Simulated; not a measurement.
**AlN: random displacements**

Aim: for AlN, compute energies and forces of randomly disturbed cells.

Program: an electronic-structure code. Level of theory: DFT PBE, scalar-relativistic, plane waves, PAW. These are calculated values, not measurements.

## Step 1: The structure to begin with

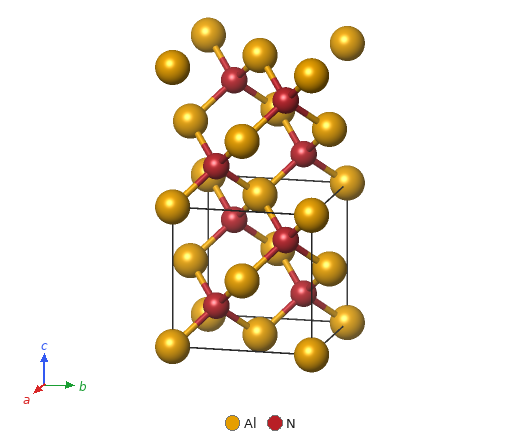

The starting structure, seen slightly off an axis (aluminium amber, nitrogen red). 1×1×2 cells are drawn. Atoms on the faces are drawn again on the opposite ones.

As a file:

```
Al N
1.0
     4.36799    0.00000    0.00000
     0.00000   -4.36799    0.00000
     0.00000    0.00000   -4.36799
Al N
4 4
Direct
  0.00000 0.50000 0.50000
  0.50000 0.00000 0.50000
  0.50000 0.50000 0.00000
  0.00000 0.00000 0.00000
  0.75000 0.75000 0.75000
  0.25000 0.25000 0.75000
  0.25000 0.75000 0.25000
  0.75000 0.25000 0.25000
```

It goes back to an entry of the Materials Project, which need not be the stable form.

The cell is taken as given, not relaxed at this level.

## Step 2: The reference: the undisturbed cell on the scan's mesh

File input.yaml:

```yaml
crystal:
  lattice:
    - [4.3679871192, 0.0, 0.0]
    - [0.0, -4.3679871192, 0.0]
    - [0.0, 0.0, -4.3679871192]
  atoms:
    - { symbol: Al, position: [0.0, 0.5, 0.5] }
    - { symbol: Al, position: [0.5, 0.0, 0.5] }
    - { symbol: Al, position: [0.5, 0.5, 0.0] }
    - { symbol: Al, position: [0.0, 0.0, 0.0] }
    - { symbol: "N", position: [0.75, 0.75, 0.75] }
    - { symbol: "N", position: [0.25, 0.25, 0.75] }
    - { symbol: "N", position: [0.25, 0.75, 0.25] }
    - { symbol: "N", position: [0.75, 0.25, 0.25] }
basis:
  ecutwfc: 250.0
kpoints:
  mp_grid: { grid: [6, 6, 6] }
hamiltonian:
  xc: pbe
scf:
  occupations: { method: gaussian, width: 0.05 }
output:
  forces: true
  stress: true
  eigenvalues: true
```

Started as:

```bash
> dft run input.yaml --threads 1 --pin off --max-ram 2560MiB --backend cpu --events-out ev --progress --plain --runs-dir out
```

The program printed, shortened:

```text
Warning: basis.ecutwfc = 250 eV is below the records' recommended 420 eV, and the density's cutoff is lower with it unless basis.ecutrho_ratio is high enough to keep the records' density cutoff: compare with a run at a higher cutoff
Warning: RAYON_NUM_THREADS=1 ignored (pool sized by the plan → 1); use --threads N
[...]
Pseudopotentials: kind: paw
Pseudopotential: Al, paw, valence charge 3, recommended cutoff 420 eV (normal), Al.paw
Pseudopotential: N, paw, valence charge 5, recommended cutoff 420 eV (normal), N.paw
Functional definition: PBE
[...]
Crystal: 8 atoms, lattice volume = 83.338 Å³
Basis set: ecut = 250 eV, 739 PW (Γ), exchange–correlation on 48×48×48 points (8 copies of the dense FFT grid, shifted against one another)
Bands: 24, of which v1, the nominal top of the filled ones, is band 16 counted from 1 (15 counted from 0)
Symmetry: 96 space group operations
Space group: F-43m (ITA 216), of the structure as read, at distance tolerance 4.4e-5 Å
k-points: 20 of 216 (time reversal used)
[...]
SCF iter   1: F=—  HF=-3692.373305 eV  |F-HF|=—  |Δ(HF+E_count)|=         —  Δρ=2.79e-2  dr2=2.42e-1  ethr=1.77e-3  ⟨swp⟩=7.0  Hψ=2612  notcnv=0
[...]
SCF iter   6: F=-3692.355646 eV  HF=-3692.355646 eV  |F-HF|=4.75e-9  |Δ(HF+E_count)|=   3.24e-8  Δρ=3.16e-6  dr2=7.87e-9  ethr=3.13e-10  ⟨swp⟩=9.0  Hψ=1765  notcnv=0
[...]
SCF converged after 6 iterations
Free energy (F): -3692.355646 eV
[...]
E sigma→0 (E₀):  -3692.355646 eV
Fermi energy:    8.720489 eV
[...]
--- Forces (eV/Å), atoms counted from 1 ---
  atom   1  Al     0.00000000     0.00000000    -0.00000000
  atom   2  Al     0.00000000     0.00000000    -0.00000000
  atom   3  Al     0.00000000    -0.00000000    -0.00000000
  atom   4  Al     0.00000000     0.00000000    -0.00000000
  atom   5  N     -0.00000000     0.00000000    -0.00000000
  atom   6  N     -0.00000000     0.00000000    -0.00000000
  atom   7  N     -0.00000000     0.00000000    -0.00000000
  atom   8  N     -0.00000000     0.00000000     0.00000000
[...]
--- Stress (GPa, compression-positive) ---
        8.836070       0.000000       0.000000
       -0.000000       8.836070      -0.000000
       -0.000000      -0.000000       8.836070
  P = ⅓ Tr σ = 8.8361 GPa (88.361 kbar)
--- Band table (eV; the first three rows and the last of 20) ---
  k-point 0: bands = ["-8.1118", "-5.4741", "-5.4741", "-5.4741", "2.0960", "2.0960", "2.0960", "5.2593", "5.2593", "5.2593", "5.2593", "5.2593", "5.2593", "7.1217", "7.1217", "7.1217", "10.3192", "10.3192", "10.3192", "11.0330", "15.6118", "15.6118"]
[...]
```

Run time: 3.7 s. Hardware: 1 thread of AMD EPYC 7R43 (Zen 3), shared host; peak memory 0.34 GiB.

The cell is repeated 4 times, 8 atoms in all. The reference gives a free energy of -3692.3556 eV, pressure 8.84 GPa, largest force 0.000 eV/Å and gap on the mesh 3.20 eV.

## Step 3: The scan: random displacements

All atoms are moved at random with no net shift, in some cells together with a random strain.

## Step 4: rms move = 0.051 Å

File input.yaml:

```yaml
crystal:
  lattice:
    - [4.3885939469, 0.1338083083, 0.0668262852]
    - [-0.1338083083, -4.2070681446, 0.0194239754]
    - [-0.0668262852, 0.0194239754, -4.3314241792]
  atoms:
    - { symbol: Al, position: [0.0006113244, 0.5094849851, 0.4874786965] }
    - { symbol: Al, position: [0.5047913912, -0.0044711964, 0.4980646884] }
    - { symbol: Al, position: [0.505101255, 0.4988693478, -0.0083430774] }
    - { symbol: Al, position: [-0.0055118483, 0.0100036305, 0.001971714] }
    - { symbol: "N", position: [0.7544201984, 0.7559271885, 0.7660929797] }
    - { symbol: "N", position: [0.2407278473, 0.2429198599, 0.7530944441] }
    - { symbol: "N", position: [0.2505357863, 0.7445643365, 0.2477055948] }
    - { symbol: "N", position: [0.7493240456, 0.2427018483, 0.2539349599] }
basis:
  ecutwfc: 250.0
kpoints:
  mp_grid: { grid: [6, 6, 6] }
hamiltonian:
  xc: pbe
scf:
  occupations: { method: gaussian, width: 0.05 }
output:
  forces: true
  stress: true
  eigenvalues: true
```

Started as:

```bash
> dft run input.yaml --threads 1 --pin off --max-ram 2560MiB --backend cpu --events-out ev --progress --plain --runs-dir out
```

The program printed, shortened:

```text
Warning: basis.ecutwfc = 250 eV is below the records' recommended 420 eV, and the density's cutoff is lower with it unless basis.ecutrho_ratio is high enough to keep the records' density cutoff: compare with a run at a higher cutoff
Warning: RAYON_NUM_THREADS=1 ignored (pool sized by the plan → 1); use --threads N
[...]
[... 4 set-up lines as earlier in the session ...]
[...]
Crystal: 8 atoms, lattice volume = 79.873 Å³
Basis set: ecut = 250 eV, 727 PW (Γ), exchange–correlation on 48×48×48 points (8 copies of the dense FFT grid, shifted against one another)
Bands: 24, of which v1, the nominal top of the filled ones, is band 16 counted from 1 (15 counted from 0)
Symmetry: 1 space group operations
Space group: P1 (ITA 1), of the structure as read, at distance tolerance 4.3e-5 Å
k-points: 112 of 216 (time reversal used)
[...]
SCF iter   7: F=-3691.374913 eV  HF=-3691.374913 eV  |F-HF|=2.32e-9  |Δ(HF+E_count)|=   2.19e-8  Δρ=2.92e-6  dr2=6.50e-9  ethr=3.13e-10  ⟨swp⟩=9.3  Hψ=10422  notcnv=0
[...]
SCF converged after 7 iterations
Free energy (F): -3691.374913 eV
[...]
E sigma→0 (E₀):  -3691.374913 eV
Fermi energy:    9.097294 eV
[...]
--- Forces (eV/Å), atoms counted from 1 ---
  atom   1  Al     0.01057594     0.36003447    -2.40945858
  atom   2  Al    -0.61808771    -0.34980322    -1.51206675
  atom   3  Al    -0.69068342     0.18350117    -1.40486521
  atom   4  Al     1.25271917     0.05409788    -1.50267819
  atom   5  N     -0.57156312     1.06665662     2.68540522
  atom   6  N      0.72824204    -0.50422561     1.76976838
  atom   7  N      0.28464315    -0.29980142     1.34368368
  atom   8  N     -0.39582405    -0.51046277     1.03022160
[...]
--- Stress (GPa, compression-positive) ---
       20.066004     -21.038633      -4.043921
      -21.038633      23.154585       1.671563
       -4.043895       1.671544      19.933128
  P = ⅓ Tr σ = 21.0512 GPa (210.512 kbar)
--- Band table (eV; the first three rows and the last of 112) ---
[... band rows left out ...]
[...]
```

Run time: 11 s. Hardware: 1 thread of AMD EPYC 7R43 (Zen 3), shared host; peak memory 0.41 GiB.

## Step 5: Point rms move = 0.431 Å

File input.yaml:

```yaml
crystal:
  lattice:
    - [4.3599759808, -0.00670478, -0.0059229024]
    - [0.00670478, -4.3483203662, 0.0082924892]
    - [0.0059229024, 0.0082924892, -4.3885143631]
  atoms:
    - { symbol: Al, position: [-0.0561577179, 0.6068426831, 0.4808966079] }
    - { symbol: Al, position: [0.5498229114, -0.0619657471, 0.5515570181] }
    - { symbol: Al, position: [0.4941177706, 0.4972823835, 0.0381905571] }
    - { symbol: Al, position: [0.0478043047, -0.0187743496, 0.0224169146] }
    - { symbol: "N", position: [0.6966705345, 0.7457157308, 0.8720190832] }
    - { symbol: "N", position: [0.257846279, 0.2154192045, 0.5950880958] }
    - { symbol: "N", position: [0.2182433263, 0.7300018819, 0.2163763958] }
    - { symbol: "N", position: [0.7916525914, 0.2854782128, 0.2234553275] }
basis:
  ecutwfc: 250.0
kpoints:
  mp_grid: { grid: [6, 6, 6] }
hamiltonian:
  xc: pbe
scf:
  occupations: { method: gaussian, width: 0.05 }
output:
  forces: true
  stress: true
  eigenvalues: true
```

Started as:

```bash
> dft run input.yaml --threads 1 --pin off --max-ram 2560MiB --backend cpu --events-out ev --progress --plain --runs-dir out
```

The program printed, shortened:

```text
Warning: basis.ecutwfc = 250 eV is below the records' recommended 420 eV, and the density's cutoff is lower with it unless basis.ecutrho_ratio is high enough to keep the records' density cutoff: compare with a run at a higher cutoff
Warning: RAYON_NUM_THREADS=1 ignored (pool sized by the plan → 1); use --threads N
[...]
[... 4 set-up lines as earlier in the session ...]
[...]
Crystal: 8 atoms, lattice volume = 83.199 Å³
Basis set: ecut = 250 eV, 739 PW (Γ), exchange–correlation on 48×48×48 points (8 copies of the dense FFT grid, shifted against one another)
Bands: 24, of which v1, the nominal top of the filled ones, is band 16 counted from 1 (15 counted from 0)
[... 1 set-up line as earlier in the session ...]
Space group: P1 (ITA 1), of the structure as read, at distance tolerance 4.4e-5 Å
k-points: 112 of 216 (time reversal used)
[...]
SCF iter   7: F=-3681.506204 eV  HF=-3681.506204 eV  |F-HF|=3.16e-8  |Δ(HF+E_count)|=   6.31e-8  Δρ=6.25e-6  dr2=6.91e-8  ethr=3.13e-10  ⟨swp⟩=8.8  Hψ=13666  notcnv=0
[...]
SCF converged after 7 iterations
Free energy (F): -3681.506204 eV
[...]
E sigma→0 (E₀):  -3681.505920 eV
Entropy (-TS):   -0.000569 eV (-0.071 meV/atom)
Fermi energy:    8.488743 eV
[...]
--- Forces (eV/Å), atoms counted from 1 ---
  atom   1  Al     2.95610645     6.58251585    -2.39796743
  atom   2  Al    -3.73240088    -4.70589492     2.69285104
  atom   3  Al    -4.54590816     7.46511951    -1.20175425
  atom   4  Al    -4.51150953    -8.00483556     5.29664879
  atom   5  N      7.29943521    -5.26697505     6.86778269
  atom   6  N     -2.11751982    -1.94346214    -4.88585549
  atom   7  N      5.17624370     2.91201377    -4.90578120
  atom   8  N     -0.52441628     2.96158681    -1.46591485
[...]
--- Stress (GPa, compression-positive) ---
       42.247642       9.596822      -0.727160
        9.596733      37.578790     -19.678357
       -0.727154     -19.678323      17.589633
  P = ⅓ Tr σ = 32.4720 GPa (324.720 kbar)
--- Band table (eV; the first three rows and the last of 112) ---
[... band rows left out ...]
[...]
```

Wall time 14 s (1 thread of AMD EPYC 7R43 (Zen 3), shared host); peak memory 0.42 GiB.

## Step 6: rms move = 0.264 Å

File input.yaml:

```yaml
crystal:
  lattice:
    - [4.3026698453, 0.0209688187, 0.0493723023]
    - [-0.0209688187, -4.3798546945, 0.0367209158]
    - [-0.0493723023, 0.0367209158, -4.3812296013]
  atoms:
    - { symbol: Al, position: [-0.0131013574, 0.5055619833, 0.4601378113] }
    - { symbol: Al, position: [0.5536681022, 0.0202120195, 0.5141222262] }
    - { symbol: Al, position: [0.4488649184, 0.5087138469, -0.0535395694] }
    - { symbol: Al, position: [0.0492413952, -0.0352774974, -0.0059245917] }
    - { symbol: "N", position: [0.7260387234, 0.6705880176, 0.7743544412] }
    - { symbol: "N", position: [0.2500830469, 0.299393595, 0.7747832165] }
    - { symbol: "N", position: [0.220777538, 0.7408542247, 0.2874457844] }
    - { symbol: "N", position: [0.7644276333, 0.2899538103, 0.2486206815] }
basis:
  ecutwfc: 250.0
kpoints:
  mp_grid: { grid: [6, 6, 6] }
hamiltonian:
  xc: pbe
scf:
  occupations: { method: gaussian, width: 0.05 }
output:
  forces: true
  stress: true
  eigenvalues: true
```

Started as:

```bash
> dft run input.yaml --threads 1 --pin off --max-ram 2560MiB --backend cpu --events-out ev --progress --plain --runs-dir out
```

The program printed, shortened:

```text
Warning: basis.ecutwfc = 250 eV is below the records' recommended 420 eV, and the density's cutoff is lower with it unless basis.ecutrho_ratio is high enough to keep the records' density cutoff: compare with a run at a higher cutoff
Warning: RAYON_NUM_THREADS=1 ignored (pool sized by the plan → 1); use --threads N
[...]
[... 4 set-up lines as earlier in the session ...]
[...]
Crystal: 8 atoms, lattice volume = 82.546 Å³
Basis set: ecut = 250 eV, 743 PW (Γ), exchange–correlation on 48×48×48 points (8 copies of the dense FFT grid, shifted against one another)
Bands: 24, of which v1, the nominal top of the filled ones, is band 16 counted from 1 (15 counted from 0)
[... 2 set-up lines as earlier in the session ...]
k-points: 112 of 216 (time reversal used)
[...]
SCF iter   6: F=-3684.003579 eV  HF=-3684.003579 eV  |F-HF|=4.07e-9  |Δ(HF+E_count)|=   4.51e-8  Δρ=5.95e-6  dr2=3.41e-8  ethr=3.13e-10  ⟨swp⟩=6.8  Hψ=11602  notcnv=0
[...]
SCF converged after 6 iterations
Free energy (F): -3684.003579 eV
[...]
E sigma→0 (E₀):  -3684.003579 eV
Fermi energy:    8.448111 eV
[...]
--- Forces (eV/Å), atoms counted from 1 ---
  atom   1  Al     0.63394257     0.43996721    -7.11091000
  atom   2  Al    -1.94678037     0.61215936     0.21940643
  atom   3  Al     7.33064198    -6.80484444   -15.28538164
  atom   4  Al    -3.59134477    -2.98160816     0.36531554
  atom   5  N      6.64976899    -8.33034557     4.66960545
  atom   6  N    -10.49665533    14.49944397    10.24450507
  atom   7  N      5.81534274    -3.94341217     2.75139336
  atom   8  N     -4.39492763     6.50869974     4.14612297
[...]
--- Stress (GPa, compression-positive) ---
       43.890850     -37.718651     -12.396258
      -37.718614      34.370016      12.107392
      -12.396381      12.107528      27.817100
  P = ⅓ Tr σ = 35.3593 GPa (353.593 kbar)
--- Band table (eV; the first three rows and the last of 112) ---
[... band rows left out ...]
[...]
```

Wall time 13 s (1 thread of AMD EPYC 7R43 (Zen 3), shared host); peak memory 0.4 GiB.

## Step 7: At rms move = 0.102 Å

File input.yaml:

```yaml
crystal:
  lattice:
    - [4.3679871192, 0.0, 0.0]
    - [0.0, -4.3679871192, 0.0]
    - [0.0, 0.0, -4.3679871192]
  atoms:
    - { symbol: Al, position: [-0.0181836227, 0.4948847013, 0.4887080928] }
    - { symbol: Al, position: [0.5211138765, -0.0106724508, 0.4953642021] }
    - { symbol: Al, position: [0.4898954632, 0.5142924157, 0.0163096441] }
    - { symbol: Al, position: [-0.0076201376, 0.0294420532, 0.0096384238] }
    - { symbol: "N", position: [0.7624114793, 0.7457841332, 0.7685707123] }
    - { symbol: "N", position: [0.2462672506, 0.2444038915, 0.7342456923] }
    - { symbol: "N", position: [0.2464591723, 0.7496627173, 0.2575538134] }
    - { symbol: "N", position: [0.7596565184, 0.2322025385, 0.2296094191] }
basis:
  ecutwfc: 250.0
kpoints:
  mp_grid: { grid: [6, 6, 6] }
hamiltonian:
  xc: pbe
scf:
  occupations: { method: gaussian, width: 0.05 }
output:
  forces: true
  stress: true
  eigenvalues: true
```

Started as:

```bash
> dft run input.yaml --threads 1 --pin off --max-ram 2560MiB --backend cpu --events-out ev --progress --plain --runs-dir out
```

The program printed, shortened:

```text
Warning: basis.ecutwfc = 250 eV is below the records' recommended 420 eV, and the density's cutoff is lower with it unless basis.ecutrho_ratio is high enough to keep the records' density cutoff: compare with a run at a higher cutoff
Warning: RAYON_NUM_THREADS=1 ignored (pool sized by the plan → 1); use --threads N
[...]
[... 4 set-up lines as earlier in the session ...]
[...]
Crystal: 8 atoms, lattice volume = 83.338 Å³
Basis set: ecut = 250 eV, 739 PW (Γ), exchange–correlation on 48×48×48 points (8 copies of the dense FFT grid, shifted against one another)
Bands: 24, of which v1, the nominal top of the filled ones, is band 16 counted from 1 (15 counted from 0)
[... 2 set-up lines as earlier in the session ...]
k-points: 112 of 216 (time reversal used)
[...]
SCF iter   7: F=-3691.343891 eV  HF=-3691.343891 eV  |F-HF|=4.05e-8  |Δ(HF+E_count)|=   9.49e-8  Δρ=1.01e-5  dr2=8.08e-8  ethr=3.13e-10  ⟨swp⟩=9.2  Hψ=10877  notcnv=0
[...]
SCF converged after 7 iterations
Free energy (F): -3691.343891 eV
[...]
E sigma→0 (E₀):  -3691.343891 eV
Fermi energy:    8.494428 eV
[...]
--- Forces (eV/Å), atoms counted from 1 ---
  atom   1  Al     1.46493641    -0.27094154    -1.29212004
  atom   2  Al    -1.51126275    -0.22007938    -1.17105016
  atom   3  Al     0.11055034     1.46381831     2.11672046
  atom   4  Al     3.76247913     3.97129917     3.34289250
  atom   5  N     -0.60167627    -0.13934335     0.70906903
  atom   6  N      0.74454235    -0.69002910    -0.52196157
  atom   7  N     -0.51741864    -0.79082352    -0.10928682
  atom   8  N     -3.45217498    -3.32388758    -3.07425015
[...]
--- Stress (GPa, compression-positive) ---
       11.214804       3.991224       7.536350
        3.991327      10.776838       5.311164
        7.536346       5.311065      11.011463
  P = ⅓ Tr σ = 11.0010 GPa (110.010 kbar)
--- Band table (eV; the first three rows and the last of 112) ---
[... band rows left out ...]
[...]
```

It took 12 s on 1 thread of AMD EPYC 7R43 (Zen 3), shared host; peak memory 0.42 GiB.

## Step 8: Point rms move = 0.456 Å

File input.yaml:

```yaml
crystal:
  lattice:
    - [4.3679871192, 0.0, 0.0]
    - [0.0, -4.3679871192, 0.0]
    - [0.0, 0.0, -4.3679871192]
  atoms:
    - { symbol: Al, position: [0.0489337149, 0.5643159573, 0.5140295186] }
    - { symbol: Al, position: [0.40557234, -0.0419932389, 0.5641176729] }
    - { symbol: Al, position: [0.435901149, 0.4506520209, -0.0761226535] }
    - { symbol: Al, position: [0.0876147509, 0.0507162216, -0.0280941197] }
    - { symbol: "N", position: [0.6870121557, 0.7021203906, 0.8233737344] }
    - { symbol: "N", position: [0.2075466366, 0.2645551349, 0.7755111808] }
    - { symbol: "N", position: [0.3396004528, 0.7496385689, 0.1251732645] }
    - { symbol: "N", position: [0.7878188001, 0.2599949446, 0.3020114021] }
basis:
  ecutwfc: 250.0
kpoints:
  mp_grid: { grid: [6, 6, 6] }
hamiltonian:
  xc: pbe
scf:
  occupations: { method: gaussian, width: 0.05 }
output:
  forces: true
  stress: true
  eigenvalues: true
```

Started as:

```bash
> dft run input.yaml --threads 1 --pin off --max-ram 2560MiB --backend cpu --events-out ev --progress --plain --runs-dir out
```

The program printed, shortened:

```text
[...]
SCF converged after 8 iterations
Free energy (F): -3673.177463 eV
[...]
E sigma→0 (E₀):  -3673.176506 eV
Entropy (-TS):   -0.001914 eV (-0.239 meV/atom)
Fermi energy:    8.674073 eV
[...]
--- Forces (eV/Å), atoms counted from 1 ---
  atom   1  Al    -5.31997742     2.06872022     2.34823476
  atom   2  Al     6.22549010    -0.02390436     4.70638027
  atom   3  Al    13.26460324    -2.47189956    -9.13544405
  atom   4  Al   -16.75870385    17.88102001   -19.18852561
  atom   5  N      6.22339607    -6.31880147     4.95967739
  atom   6  N     -0.69762931    -6.45061580    22.77662498
  atom   7  N     -3.09375856    -5.45741594    -7.51880711
  atom   8  N      0.15658908     0.77294329     1.05187422
[...]
--- Stress (GPa, compression-positive) ---
       46.117015     -43.547576       9.659002
      -43.547604      86.340659     -13.052095
        9.658873     -13.052000      49.331931
  P = ⅓ Tr σ = 60.5965 GPa (605.965 kbar)
--- Band table (eV; the first three rows and the last of 112) ---
  k-point 0: bands = ["-9.9982", "-7.4121", "-4.8945", "-3.9702", "0.4125", "0.9551", "1.5432", "3.0346", "3.8602", "4.6780", "5.0939", "5.6148", "6.3844", "6.8124", "7.5826", "8.2593", "8.8645", "9.6933", "11.1587", "12.6258", "14.0840", "14.5796", "15.0285", "16.4130"]
[...]
```

Run time: 17 s. Hardware: 1 thread of AMD EPYC 7R43 (Zen 3), shared host; peak memory 0.39 GiB.

## Step 9: Results of the scan

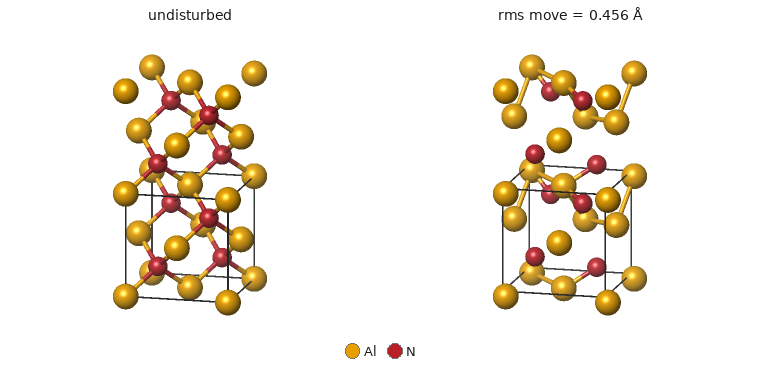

The undisturbed cell and the costliest point of the scan, at one scale, with neighbouring cells.

The scan, with free energies counted from the undisturbed cell:

```
rms move (Å)  ΔE (meV/atom)  largest force (eV/Å)  shortest distance (Å)  pressure (GPa)  gap on the mesh (eV)
       0.000            0.0                  0.00                   1.89             8.8                  3.20
       0.051          122.6                  2.95                   1.75            21.1                  2.86
       0.102          126.5                  6.41                   1.66            11.0                  2.39
       0.264         1044.0                 20.62                   1.44            35.4                  1.82
       0.431         1356.2                 11.32                   1.57            32.5                  0.03
       0.456         2397.3                 31.13                   1.37            60.6                  0.00
```

Where the gap reads zero, the mesh chosen for the insulator is on the coarse side.

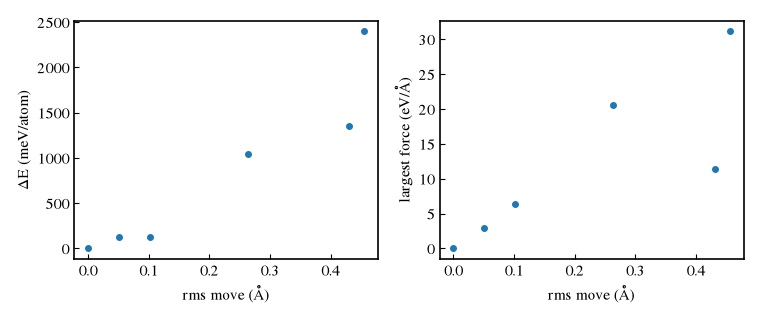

ΔE and largest force along the scan.

## Step 10: Outcome

| quantity | value |
| --- | --- |
| costliest cell | 2397.3 meV/atom at an rms move of 0.456 Å |

What this shows: The settings of these runs were drawn from a wide range and may not be converged. The cost runs from 122.6 to 2397.3 meV/atom. Energy over the square of the rms move lies between 7.3 and 47.1 eV/Å² per atom; a harmonic solid under isotropic random moves would keep it roughly constant, while strain and close contacts change it. The gap on the mesh, 3.20 eV at the start, reads zero at rms move = 0.456. The settings are coarse, so take the values as rough. Spin polarisation is off in the runs that give these values; a magnetic solution could lie lower. Where forces pass 15 eV/Å atoms stand far too close, the PAW spheres overlap strongly and those numbers are rough.
